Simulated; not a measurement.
# BAs (F-43m) under biaxial strain in the (111) plane

Wanted: the shifts of the zone-centre modes of BAs (F-43m) with strain.

Calculated with an electronic-structure code; DFT LDA, scalar-relativistic, plane waves, PAW; PAW set soft_1.

### 1. The starting structure

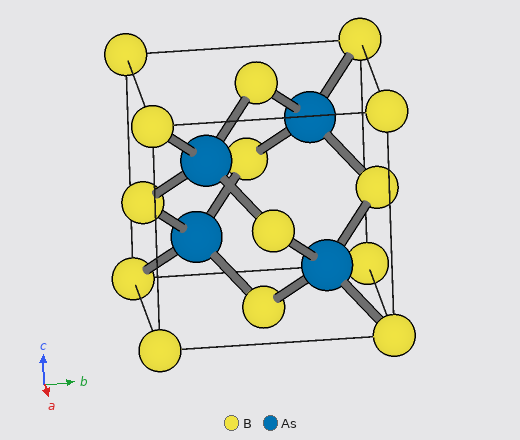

Start, viewed slightly off an axis; boron yellow, arsenic blue. This picture shows the conventional cell, with its axes. Bonds to atoms that aren't drawn are left out. Some periodic images of atoms are drawn too.

### 2. Bringing the structure to rest

The cell and atoms are relaxed, since residual forces and stress would shift the frequencies.

File input.yaml:

```yaml
crystal:
  lattice:
    - [0.0, 2.3885, 2.3885]
    - [2.3885, 0.0, 2.3885]
    - [2.3885, 2.3885, 0.0]
  atoms:
    - { symbol: B, position: [0.0, 0.0, 0.0] }
    - { symbol: As, position: [0.75, 0.75, 0.75] }
kpoints:
  mp_grid: { grid: [10, 10, 10] }
hamiltonian:
  xc: lda
  pseudopotentials: { kind: paw, paw: { folder: soft_1 }, xc_functional: pbe }
scf:
  occupations: { method: gaussian, width: 0.02 }
output:
  forces: true
  stress: true
  eigenvalues: true
relax:
  adjacent_minimum: "off"
  f_tol: 0.005
  max_steps: 80
  cell: { stress_tol: 0.05 }
```

Command:

```console
$ dft run input.yaml --threads 4 --pin off --max-ram 10240MiB --backend cpu --events-out ev --progress --plain --runs-dir out
```

Numbers of over 12 decimals in the logs are rounded to 6 here.

The program printed:

```text
Engine: dft, x86_64-unknown-linux-gnu
Pseudopotentials: kind: paw
Pseudopotential: B, paw, valence charge 3, recommended cutoff 420 eV (normal), soft_1/B.paw
Pseudopotential: As, paw, valence charge 15, recommended cutoff 420 eV (normal), soft_1/As.paw
Functional definition: SPW92
  exchange = slater_x
  correlation = pw_c
Crystal: 2 atoms, lattice volume = 27.252 Å³
Basis set: ecut = 420 eV, 531 PW (Γ)
Bands: 13, of which v1, the nominal top of the filled ones, is band 9 counted from 1 (8 counted from 0)
Symmetry: 24 space group operations
Space group: F-43m (ITA 216), of the structure as read, at distance tolerance 3.0e-5 Å
k-points: 47 of 1000 (time reversal used)
Non-local potential: B, projectors of the file, l = 0: 2, l = 1: 2, l = 2: 1
Non-local potential: As, projectors of the file, l = 0: 2, l = 1: 2, l = 2: 3, l = 3: 1
PAW form: soft (Blöchl's): semilocal exchange-correlation on the pseudo side does not see the compensation charge
PAW frozen core: B, regenerated for the run's functional, and the local potential with it (the file was generated under x = pbe(κ = 0.804, μ = 0.219515), c = pbe(β = 0.066725))
PAW frozen core: As, regenerated for the run's functional, and the local potential with it (the file was generated under x = pbe(κ = 0.804, μ = 0.219515), c = pbe(β = 0.066725))
PAW one-centre angular grid: B, 110 points (default); XC on 64 Gauss nodes
PAW one-centre angular grid: As, 590 points (default); XC on 64 Gauss nodes
Initial density: superposition of atomic densities (chi_scale 0.1, normalization cell, long waves kept (reshape's long-wave potential 0.00 eV rms))
Initial wavefunctions: pseudopotential atomic-orbital guess
Functional: x = slater, c = lda
SCF iter   1: F=—  HF=-4924.176126 eV  |F-HF|=—  |Δ(HF+E_count)|=         —  Δρ=7.48e-2  dr2=1.97e0  ethr=3.10e-3  ⟨swp⟩=5.7  Hψ=3445  notcnv=0
preconditioner: auto → none  [insulator: Δε(μ)=1.776 eV  Ē_g=12.423 eV  σ=0.020 eV  W_gap=1.00  n_scr=8 (ndim 8)  ℏωp=20.1 eV  f_vac=0.000  D(μ)=0.00/eV (n_scr^D=0)  ε∞_Penn≈3.6]
SCF iter   2: F=—  HF=-4923.572552 eV  |F-HF|=—  |Δ(HF+E_count)|=   6.04e-1  Δρ=2.49e-2  dr2=1.50e-1  ethr=3.10e-3  ⟨swp⟩=2.9  Hψ=1397  notcnv=0
SCF iter   3: F=—  HF=-4923.530083 eV  |F-HF|=—  |Δ(HF+E_count)|=   4.25e-2  Δρ=1.01e-2  dr2=1.90e-2  ethr=8.34e-4  ⟨swp⟩=2.1  Hψ=966  notcnv=0
SCF iter   4: F=—  HF=-4923.526539 eV  |F-HF|=—  |Δ(HF+E_count)|=   3.54e-3  Δρ=4.29e-3  dr2=3.90e-3  ethr=1.06e-4  ⟨swp⟩=2.7  Hψ=1172  notcnv=0
SCF iter   5: F=—  HF=-4923.525287 eV  |F-HF|=—  |Δ(HF+E_count)|=   1.25e-3  Δρ=1.03e-3  dr2=1.92e-4  ethr=2.17e-5  ⟨swp⟩=2.9  Hψ=1196  notcnv=0
SCF iter   6: F=—  HF=-4923.525253 eV  |F-HF|=—  |Δ(HF+E_count)|=   3.32e-5  Δρ=1.26e-4  dr2=2.39e-6  ethr=1.07e-6  ⟨swp⟩=2.2  Hψ=1041  notcnv=0
SCF iter   7: F=—  HF=-4923.525253 eV  |F-HF|=—  |Δ(HF+E_count)|=   2.84e-8  Δρ=6.70e-6  dr2=7.12e-9  ethr=5.56e-10  ⟨swp⟩=3.6  Hψ=2775  notcnv=0
SCF iter   8: F=-4923.525253 eV  HF=-4923.525253 eV  |F-HF|=4.55e-12  |Δ(HF+E_count)|=   1.27e-9  Δρ=3.28e-7  dr2=1.41e-11  ethr=3.96e-11  ⟨swp⟩=2.0  Hψ=1863  notcnv=0
SCF 1 converged in 8 iterations: F = -4923.525253 eV  dr2 = 1.41e-11
  greatest PAW one-centre occupation: 0.999 electrons in one spin orbital (limit 2), on the As atom at site 1 (counted from 0), in its partial waves of l = 2
relax step   1: F+E_penalty+E_count = -4923.52525330 eV  Δ(F+E_penalty+E_count) = +0.000e0 eV  max|allowed force component| = 2.712e-16 eV/Å  Δτ_max = 0.0000 Å  P = -3.962 GPa  Ω = 27.252 Å³  (8 SCF iters, dr2 threshold 1.00e-7 eV, accepted)
Crystal: 2 atoms, lattice volume = 26.690 Å³
Initial density: handed on by an earlier stage of this run
Initial wavefunctions: those handed on with the density
iter 1 solved again at ethr=2.43e-5 eV; its pass at ethr=3.10e-3 eV (dr2=4.38e-3 eV) is discarded
SCF iter   1: F=—  HF=-4923.536067 eV  |F-HF|=—  |Δ(HF+E_count)|=         —  Δρ=3.34e-3  dr2=4.41e-3  ethr=2.43e-5  ⟨swp⟩=1.1  Hψ=4139  notcnv=0
preconditioner: auto → none  [insulator: Δε(μ)=1.138 eV  Ē_g=12.506 eV  σ=0.020 eV  W_gap=1.00  n_scr=8 (ndim 8)  ℏωp=20.3 eV  f_vac=0.000  D(μ)=0.00/eV (n_scr^D=0)  ε∞_Penn≈3.6]
SCF iter   2: F=—  HF=-4923.534631 eV  |F-HF|=—  |Δ(HF+E_count)|=   1.44e-3  Δρ=7.97e-4  dr2=2.13e-4  ethr=2.43e-5  ⟨swp⟩=2.4  Hψ=975  notcnv=0
SCF iter   3: F=—  HF=-4923.534561 eV  |F-HF|=—  |Δ(HF+E_count)|=   7.01e-5  Δρ=2.69e-4  dr2=2.15e-5  ethr=1.18e-6  ⟨swp⟩=2.5  Hψ=924  notcnv=0
SCF iter   4: F=—  HF=-4923.534555 eV  |F-HF|=—  |Δ(HF+E_count)|=   5.65e-6  Δρ=7.99e-5  dr2=1.98e-6  ethr=1.20e-7  ⟨swp⟩=2.1  Hψ=1032  notcnv=0
SCF iter   5: F=-4923.534555 eV  HF=-4923.534555 eV  |F-HF|=2.07e-8  |Δ(HF+E_count)|=   5.17e-7  Δρ=1.75e-5  dr2=5.19e-8  ethr=1.11e-9  ⟨swp⟩=5.4  Hψ=2882  notcnv=0
SCF 2 converged in 5 iterations: F = -4923.534555 eV  dr2 = 5.19e-8
relax step   2: F+E_penalty+E_count = -4923.53455472 eV  Δ(F+E_penalty+E_count) = -9.301e-3 eV  max|allowed force component| = 4.626e-17 eV/Å  Δτ_max = 0.0000 Å  P = -1.101 GPa  Ω = 26.690 Å³  energy of the carried Pulay correction = +3.259e-4 eV  (5 SCF iters, dr2 threshold 2.00e-7 eV, accepted)
Crystal: 2 atoms, lattice volume = 26.480 Å³
iter 1 solved again at ethr=3.66e-6 eV; its pass at ethr=3.10e-3 eV (dr2=6.58e-4 eV) is discarded
SCF iter   1: F=—  HF=-4923.535598 eV  |F-HF|=—  |Δ(HF+E_count)|=         —  Δρ=1.29e-3  dr2=6.54e-4  ethr=3.66e-6  ⟨swp⟩=1.4  Hψ=3810  notcnv=0
preconditioner: auto → none  [insulator: Δε(μ)=1.115 eV  Ē_g=12.570 eV  σ=0.020 eV  W_gap=1.00  n_scr=8 (ndim 8)  ℏωp=20.4 eV  f_vac=0.000  D(μ)=0.00/eV (n_scr^D=0)  ε∞_Penn≈3.6]
SCF iter   2: F=—  HF=-4923.535383 eV  |F-HF|=—  |Δ(HF+E_count)|=   2.16e-4  Δρ=3.02e-4  dr2=2.97e-5  ethr=3.63e-6  ⟨swp⟩=2.0  Hψ=948  notcnv=0
SCF iter   3: F=—  HF=-4923.535373 eV  |F-HF|=—  |Δ(HF+E_count)|=   9.35e-6  Δρ=1.05e-4  dr2=3.17e-6  ethr=1.65e-7  ⟨swp⟩=2.4  Hψ=914  notcnv=0
SCF iter   4: F=—  HF=-4923.535373 eV  |F-HF|=—  |Δ(HF+E_count)|=   6.37e-7  Δρ=3.35e-5  dr2=3.53e-7  ethr=1.76e-8  ⟨swp⟩=2.1  Hψ=1035  notcnv=0
SCF iter   5: F=-4923.535372 eV  HF=-4923.535372 eV  |F-HF|=3.07e-9  |Δ(HF+E_count)|=   9.86e-8  Δρ=7.51e-6  dr2=1.04e-8  ethr=1.11e-9  ⟨swp⟩=5.0  Hψ=2810  notcnv=0
SCF 3 converged in 5 iterations: F = -4923.535372 eV  dr2 = 1.04e-8
relax step   3: F+E_penalty+E_count = -4923.53537246 eV  Δ(F+E_penalty+E_count) = -8.177e-4 eV  max|allowed force component| = 1.139e-16 eV/Å  Δτ_max = 0.0000 Å  P = +0.050 GPa  Ω = 26.480 Å³  energy of the carried Pulay correction = +4.495e-4 eV  (5 SCF iters, dr2 threshold 2.00e-7 eV, accepted)
Initial wavefunctions: pseudopotential atomic-orbital guess (no wavefunctions were taken with the density)
iter 1 solved again at ethr=4.95e-8 eV; its pass at ethr=3.10e-3 eV (dr2=8.91e-6 eV) is discarded
SCF iter   1: F=—  HF=-4923.534962 eV  |F-HF|=—  |Δ(HF+E_count)|=         —  Δρ=5.10e-5  dr2=1.07e-7  ethr=4.95e-8  ⟨swp⟩=3.0  Hψ=5176  notcnv=0
preconditioner: auto → none  [insulator: Δε(μ)=1.105 eV  Ē_g=12.569 eV  σ=0.020 eV  W_gap=1.00  n_scr=8 (ndim 8)  ℏωp=20.4 eV  f_vac=0.000  D(μ)=0.00/eV (n_scr^D=0)  ε∞_Penn≈3.6]
SCF iter   2: F=—  HF=-4923.534962 eV  |F-HF|=—  |Δ(HF+E_count)|=   2.49e-7  Δρ=2.60e-5  dr2=3.28e-8  ethr=5.93e-10  ⟨swp⟩=2.0  Hψ=930  notcnv=0
SCF iter   3: F=—  HF=-4923.534962 eV  |F-HF|=—  |Δ(HF+E_count)|=   2.05e-8  Δρ=6.27e-6  dr2=3.73e-9  ethr=1.82e-10  ⟨swp⟩=2.6  Hψ=803  notcnv=0
SCF iter   4: F=—  HF=-4923.534962 eV  |F-HF|=—  |Δ(HF+E_count)|=  1.90e-10  Δρ=1.21e-6  dr2=1.17e-10  ethr=2.07e-11  ⟨swp⟩=2.0  Hψ=1026  notcnv=0
SCF iter   5: F=-4923.534962 eV  HF=-4923.534962 eV  |F-HF|=4.55e-12  |Δ(HF+E_count)|=  4.64e-11  Δρ=2.80e-7  dr2=3.32e-12  ethr=1.00e-12  ⟨swp⟩=5.3  Hψ=2288  notcnv=0
SCF 4 converged in 5 iterations: F = -4923.534962 eV  dr2 = 3.32e-12
relax step   4: F+E_penalty+E_count = -4923.53496194 eV  Δ(F+E_penalty+E_count) = +4.105e-4 eV  max|allowed force component| = 1.168e-16 eV/Å  Δτ_max = 0.0000 Å  P = +0.030 GPa  Ω = 26.480 Å³  stress off target by 3.05e-2 GPa  SCF on the basis re-selected at this cell (its energy is not comparable with the rows above)  (5 SCF iters)
basis re-selected at this cell: Δ(F+E_penalty+E_count) = +4.105e-4 eV, ΔP = -0.019 GPa vs the last step (what re-selecting the basis moved, of the pressure what is left beyond the Pulay correction that the steps carried, after the strain that the cell walked since its last selection, with what the two solves' SCF thresholds leave and, on support functions, any second-order correction that the steps lacked; it is no m [...]
SCF converged after 5 iterations
Free energy (F): -4923.534962 eV
Harris-Foulkes:  -4923.534962 eV  (|F-HF|=4.55e-12)
Internal energy: -4923.534962 eV  (E = F + TS)
E sigma→0 (E₀):  -4923.534962 eV
Fermi energy:    11.416131 eV
--- Per-component energies (eV) ---
  E_band       = -217.307672
  E_kinetic    = 148.596175
  E_local      = -1936.323022  (includes V_loc(G=0)·N_el)
  E_nonlocal   = -380.006015
  E_hartree    = 1093.291974
  E_xc         = -103.486034
  E_vxc        = -113.376947  (∫ρ·V_xc dr)
  E_paw        = -2005.330855  (= ΣΔE_a)
  E_vpaw       = -122.781747  (= ΣTr[D̂ρ^β])
  E_aug_tail   = -0.000004  (compensation charges beyond the density's cutoff)
  E_ewald      = -1742.398245
  E_core_change = 2.121063  (= ΣΔE_core)
  E_smearing   = -0.000000  (= −TS)
  E_closure    = 0.000000  (closes the sum)
  Σ components = -4923.534962   (vs F -4923.534962, Δ=0.00e0)
--- Forces (eV/Å), atoms counted from 1 ---
  atom   1  B     -0.00000000     0.00000000     0.00000000
  atom   2  As     0.00000000     0.00000000     0.00000000
  max |Σ_I F_I| component: 2.84e-16 eV/Å
--- Stress (GPa, compression-positive) ---
        0.030487       0.000000       0.000000
        0.000000       0.030487       0.000000
        0.000000       0.000000       0.030487
  P = ⅓ Tr σ = 0.0305 GPa (0.305 kbar)
--- Band table (eV; the first three rows and the last of 47) ---
  k-point 0: bands = [... 5 lower, -4.7887, 10.8638, 10.8638, 10.8638, 14.1535, 14.1535, 14.1535, 15.8767]
  k-point 1: bands = [... 5 lower, -4.6210, 9.4565, 10.5528, 10.5528, 14.3424, 14.5618, 14.5618, 16.6913]
  k-point 2: bands = [... 5 lower, -4.1257, 7.0528, 9.9637, 9.9637, 14.1777, 15.2925, 15.2925, 18.2135]
  k-point 46: bands = [... 5 lower, -0.3715, 2.7436, 5.3306, 5.5883, 15.3778, 15.7239, 18.8422, 18.8445]
--- Relaxed structure (3 steps of the walk, 3 accepted, 1 SCFs on fresh bases) ---
  F+E_penalty+E_count = -4923.53496194 eV   max|allowed force component| = 1.168e-16 eV/Å   (the final SCF, on the basis selected at the relaxed cell)
  cell:  # Å, volume = 26.4799 Å³
    - [0, 2.365713, 2.365713]
    - [2.365713, 0, 2.365713]
    - [2.365713, 2.365713, 0]
  atoms:
    - { symbol: B, position: [0, 0, 0] }
    - { symbol: As, position: [0.75, 0.75, 0.75] }
```

Run time: 11 s. Hardware: 4 threads of Intel Xeon at 2.50GHz (Skylake/Cascade Lake), shared host; peak memory 0.34 GiB; 20 s of CPU time.

The steps of the relaxation:

```
step  energy less that of the first step (eV)  largest force component (eV/Å)  pressure (GPa)  volume (Å³)
   1                                   0.0000                          0.0000           -3.96        27.25
   2                                  -0.0093                          0.0000           -1.10        26.69
   3                                  -0.0101                          0.0000            0.05        26.48
  4*                                  -0.0097                          0.0000            0.03        26.48
```

Relaxation steps marked * repeat the geometry before them on a plane-wave basis chosen anew for their cell, so energy and pressure can jump there.

The run keeps the 24 symmetry operations that it works with, so distortions that break them were not tested.

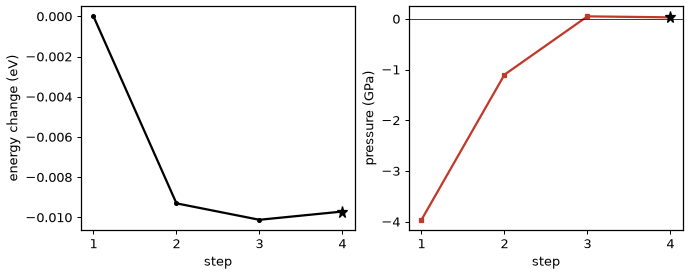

Energy and pressure along the relaxation. Stars mark steps on a basis chosen anew.

```
conventional cell, symmetrised  before  after  change
                         a (Å)   4.777  4.731  -1.0 %
                         b (Å)   4.777  4.731  -1.0 %
                         c (Å)   4.777  4.731  -1.0 %
              volume (Å³/atom)   13.63  13.24  -2.8 %
```

Final coordinates:

```
B As
1.0
     0.00000    2.36571    2.36571
     2.36571    0.00000    2.36571
     2.36571    2.36571    0.00000
B As
1 1
Direct
  0.00000 0.00000 0.00000
  0.75000 0.75000 0.75000
```

Numbers from this step:

| Quantity | Value |
| --- | --- |
| pressure | 0.03049 GPa |
| gap on the k-mesh | 1.105 eV |
| volume per atom | 13.24 Å³ |

In this step the volume went from 13.63 to 13.24 Å³/atom.

### 3. Tight relaxation

Phonons need small forces and stress, so the relaxation is finished with tight tolerances on 12×12×12 k points.

input.yaml, the sections that differ from step 2:

```yaml
crystal:
  lattice:
    - [0.0, 2.365712656, 2.365712656]
    - [2.365712656, 0.0, 2.365712656]
    - [2.365712656, 2.365712656, 0.0]
  atoms:
    - { symbol: B, position: [0.0, 0.0, 0.0] }
    - { symbol: As, position: [0.75, 0.75, 0.75] }
kpoints:
  mp_grid: { grid: [12, 12, 12] }
scf:
  occupations: { method: fixed }
relax:
  adjacent_minimum: "off"
  f_tol: 0.001
  max_steps: 60
  cell: { stress_tol: 0.01 }
# hamiltonian, output: as in step 2
```

The program printed:

```text
[...]
Crystal: 2 atoms, lattice volume = 26.480 Å³
Basis set: ecut = 420 eV, 531 PW (Γ)
Bands: 13, of which v1, the nominal top of the filled ones, is band 9 counted from 1 (8 counted from 0)
Symmetry: 24 space group operations
[...]
k-points: 72 of 1728 (time reversal used)
[...]
k-point 71: bands = [... 5 lower, -0.3559, 2.8085, 5.1897, 5.4934, 16.0706, 16.8735, 17.6338, 18.0903]
--- Relaxed structure (2 steps of the walk, 2 accepted, 1 SCFs on fresh bases) ---
[...]
cell:  # Å, volume = 26.4838 Å³
    - [0, 2.365831, 2.365831]
    - [2.365831, 0, 2.365831]
    - [2.365831, 2.365831, 0]
  atoms:
    - { symbol: B, position: [0, 0, 0] }
    - { symbol: As, position: [0.75, 0.75, 0.75] }
[key lines of the parts left out:]
SCF converged after 5 iterations
Free energy (F): -4923.535284 eV
Fermi energy:    10.861210 eV
P = ⅓ Tr σ = 0.0091 GPa (0.091 kbar)
```

It took 10 s on 4 threads; peak memory 0.36 GiB; 20 s of CPU time.

Little changed from the start: no atom moved by 0.005 Å and no cell edge by 0.1 %.

This step gave:

```
pressure          : 0.009110 GPa
gap on the k-mesh : 1.111 eV
```

The forces vanish by symmetry and the pressure is 0.009 GPa, within the tolerances set. The cell now holds 13.24 Å³/atom.

(Part 1 of 3 ends here.)

[Logs are printed without paths, hosts, clocks, repeated set-up lines and the standing remarks that a program may print on its own settings, such as how far it seeks lower states.]

[Hosts, paths, dates, database ids (printed as entryN), source tags and the programs' standing remarks are cut or masked in the printed files.]
